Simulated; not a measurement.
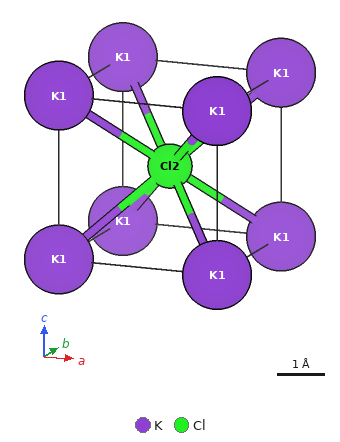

Fig. 1: The input geometry (ball-and-stick view of the cell of the calculation, seen slightly off an axis; atoms are numbered from 1 in the order of the input). Near neighbours in the crystal (not all of them lie inside the picture): K has 8 Cl at 3.14 Å; Cl has 8 K at 3.14 Å.

Field-gradient calculation, with input and output: KCl

The run: field-gradient calculation of KCl (P4/mmm, 2 atoms in the cell). Method and program: DFT, PBE, PAW with the program's default frozen-core files, scalar-relativistic, no spin polarisation.

The structure derives from an entry of the Crystallography Open Database. It belongs to a series of runs on one base structure; here: zz strain of -1 %, PAW files. Figures and captions count atoms from 1; the log counts them from 0 in places.

The input:
```yaml
crystal:
  lattice:
    - [3.634, 0.0, 0.0]
    - [0.0, 3.634, 0.0]
    - [0.0, 0.0, 3.59766]
  atoms:
    - { symbol: K, position: [0.0, 0.0, 0.0] }
    - { symbol: Cl, position: [0.5, 0.5, 0.5] }
kpoints:
  mp_grid: { grid: [7, 7, 7] }
scf:
  occupations: { method: fermi_dirac, width: 0.02 }
hamiltonian:
  xc: pbe
  pseudopotentials: { kind: paw }
output:
  forces: true
  stress: true
  eigenvalues: true
  efg: { contact_densities: true }
```

Hardware: 1 thread of Arm Neoverse V1, 24 GiB of memory available, shared host.

Run as:
```bash
dft run input.yaml --threads 1 --pin off --max-ram 3072MiB --backend cpu --events-out ev --progress --plain --runs-dir out
```

What the program printed:
```
Engine: dft, aarch64-unknown-linux-gnu
Pseudopotentials: kind: paw
Pseudopotential: K, paw, valence charge 9, recommended cutoff 420 eV (normal), K.paw
Pseudopotential: Cl, paw, valence charge 7, recommended cutoff 420 eV (normal), Cl.paw
Functional definition: PBE
  parameter kappa = 0.804
  parameter beta = 0.06672455060314922
  exchange = pbe_x(kappa = kappa, mu = beta*pi^2/3)
  correlation = pbe_c(beta = beta)
Crystal: 2 atoms, lattice volume = 47.511 Å³
Basis set: ecut = 420 eV, 925 PW (Γ), exchange–correlation on 50×50×50 points (8 copies of the dense FFT grid, shifted against one another)
Bands: 12, of which v1, the nominal top of the filled ones, is band 8 counted from 1 (7 counted from 0)
Symmetry: 16 space group operations
Space group: P4/mmm (ITA 123), of the structure as read, at distance tolerance 3.6e-5 Å
k-points: 40 of 343
Non-local potential: K, projectors of the file, l = 0: 3, l = 1: 2, l = 2: 2
Non-local potential: Cl, projectors of the file, l = 0: 2, l = 1: 2, l = 2: 2
PAW form: soft (Blöchl's): semilocal exchange-correlation on the pseudo side does not see the compensation charge
PAW one-centre angular grid: K, 110 points (default); XC on 64 Gauss nodes
PAW one-centre angular grid: Cl, 110 points (default); XC on 64 Gauss nodes
Initial density: superposition of atomic densities (neutral atoms: chi_scale 0, normalization atom), corrected by the library's trained network
Initial wavefunctions: pseudopotential atomic-orbital guess
Functional: x = pbe(κ = 0.804, μ = 0.2195149727645171), c = pbe(β = 0.06672455060314922)
SCF iter   1: F=—  HF=-2620.955380 eV  |F-HF|=—  |Δ(HF+E_count)|=         —  Δρ=2.99e-4  dr2=6.47e-5  ethr=1.77e-3  ⟨swp⟩=6.1  Hψ=3136  notcnv=0
preconditioner: auto → none  [insulator: Δε(μ)=5.617 eV  Ē_g=15.664 eV  σ=0.020 eV  W_gap=1.00  n_scr=6 (ndim 8)  ℏωp=20.2 eV  f_vac=0.000  D(μ)=0.00/eV (n_scr^D=0)  ε∞_Penn≈2.7]
SCF iter   2: F=—  HF=-2620.955041 eV  |F-HF|=—  |Δ(HF+E_count)|=   3.39e-4  Δρ=2.80e-4  dr2=5.46e-5  ethr=4.05e-7  ⟨swp⟩=2.2  Hψ=1153  notcnv=0
SCF iter   3: F=—  HF=-2620.955026 eV  |F-HF|=—  |Δ(HF+E_count)|=   1.47e-5  Δρ=1.53e-4  dr2=1.30e-5  ethr=3.41e-7  ⟨swp⟩=2.0  Hψ=760  notcnv=0
SCF iter   4: F=—  HF=-2620.955021 eV  |F-HF|=—  |Δ(HF+E_count)|=   4.39e-6  Δρ=2.67e-5  dr2=1.51e-7  ethr=8.11e-8  ⟨swp⟩=2.0  Hψ=628  notcnv=0
iter 5 did not close the SCF: its close was put off for the readings that it lacked (scf_convergence_deferred on its scf_iter line)
SCF iter   5: F=-2620.955022 eV  HF=-2620.955022 eV  |F-HF|=5.51e-8  |Δ(HF+E_count)|=   2.68e-7  Δρ=1.36e-5  dr2=8.62e-8  ethr=9.43e-10  ⟨swp⟩=2.0  Hψ=758  notcnv=0
SCF iter   6: F=-2620.955022 eV  HF=-2620.955022 eV  |F-HF|=1.43e-8  |Δ(HF+E_count)|=   1.19e-8  Δρ=5.93e-6  dr2=1.92e-8  ethr=5.39e-10  ⟨swp⟩=2.5  Hψ=1583  notcnv=0
SCF 1 converged in 6 iterations: F = -2620.955022 eV  dr2 = 1.92e-8
  greatest PAW one-centre occupation: 0.988 electrons in one spin orbital (limit 2), on the K atom at site 0 (counted from 0), in its partial waves of l = 0
```

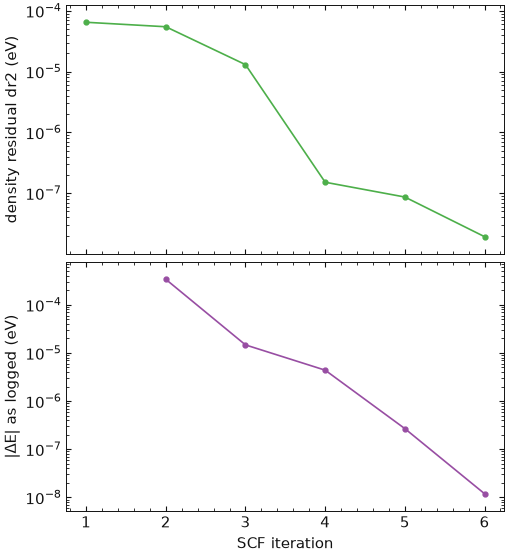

Fig. 2: Convergence of the self-consistent field: density residual dr2 and size of the energy change against the SCF iteration. The residual falls at every step.

```
SCF converged after 6 iterations
Free energy (F): -2620.955022 eV
Harris-Foulkes:  -2620.955022 eV  (|F-HF|=1.43e-8)
Internal energy: -2620.955022 eV  (E = F + TS)
E sigma→0 (E₀):  -2620.955022 eV
Fermi energy:    6.500468 eV
--- Per-component energies (eV) ---
  E_band       = -95.935545
  E_kinetic    = 418.209394
  E_local      = -681.710745  (includes V_loc(G=0)·N_el)
  E_nonlocal   = 41.229187
  E_hartree    = 220.748828
  E_xc         = -244.078069
  E_vxc        = -289.301601  (∫ρ·V_xc dr)
  E_paw        = -1441.262577  (= ΣΔE_a)
  E_vpaw       = -25.857366  (= ΣTr[D̂ρ^β])
  E_aug_tail   = 0.000085  (compensation charges beyond the density's cutoff)
  E_ewald      = -934.091125
  E_smearing   = -0.000000  (= −TS)
  E_closure    = -0.000000  (closes the sum)
  Σ components = -2620.955022   (vs F -2620.955022, Δ=0.00e0)
--- Forces (eV/Å), atoms counted from 1 ---
  atom   1  K     -0.00000000     0.00000000     0.00000000
  atom   2  Cl     0.00000000     0.00000000     0.00000000
  max |Σ_I F_I| component: 4.93e-31 eV/Å
--- Stress (GPa, compression-positive) ---
        4.678261       0.000000       0.000000
        0.000000       4.678261       0.000000
        0.000000       0.000000       5.210262
  P = ⅓ Tr σ = 4.8556 GPa (48.556 kbar)
--- PAW observables at the nuclei: V_zz in 10²¹ V/m², potentials from the cell's mean, atoms counted from 1 ---
  atom   1  K  V_zz =    +0.136108   η = 0.0000   by run symmetry: allowed
            electrostatic potential = -2064.914214 V   contact ρ = 34767.320328 e/Å³
  atom   2  Cl V_zz =    -0.270623   η = 0.0000   by run symmetry: allowed
            electrostatic potential = -1775.426936 V   contact ρ = 24093.183081 e/Å³
--- Band table (eV; the first three rows and the last of 40) ---
  k-point 0: bands = ["-24.1368", "-9.2744", "-7.4831", "-7.4831", "-7.4719", "3.4108", "3.4108", "3.4759", "9.3000", "9.9827", "10.0334", "14.5981"]
  k-point 1: bands = ["-24.1288", "-9.3155", "-7.4716", "-7.4716", "-7.4462", "2.9788", "3.3998", "3.3998", "9.8086", "10.1779", "10.6203", "14.6005"]
  k-point 2: bands = ["-24.1105", "-9.4146", "-7.4456", "-7.4456", "-7.3721", "2.0794", "3.3735", "3.3735", "10.7374", "10.9091", "11.9290", "14.5279"]
  k-point 39: bands = ["-24.0314", "-8.6943", "-7.7602", "-7.7358", "-7.7352", "1.9545", "1.9692", "2.0339", "12.4725", "12.8227", "12.8449", "14.3079"]
```

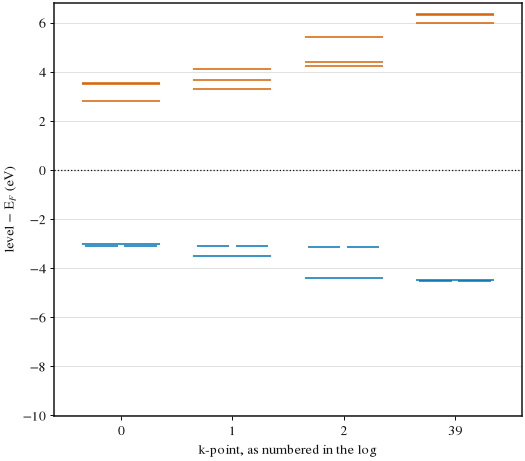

Fig. 3: Kohn–Sham levels near the Fermi level (dotted) at the few k-points that the log prints; levels within 0.02 eV of each other stand side by side. Among these points the highest filled and lowest empty levels are 5.82 eV apart; the gap on the full mesh, 5.63 eV, has an edge at a point that isn't printed.

Summary:

```tsv
quantity	value
outcome	converged
space group (tolerance 0.01 Å)	P4/mmm (123)
electrons treated	16
free energy	−2620.9550 eV
Fermi energy	6.500 eV
gap on the k-point mesh	5.63 eV
pressure	4.86 GPa
field gradient V_zz (10²¹ V/m²)	K 0.14, Cl −0.27
largest force (length of the vector)	under 0.001 eV/Å
wall time	2.6 s
peak memory	0.31 GiB
```
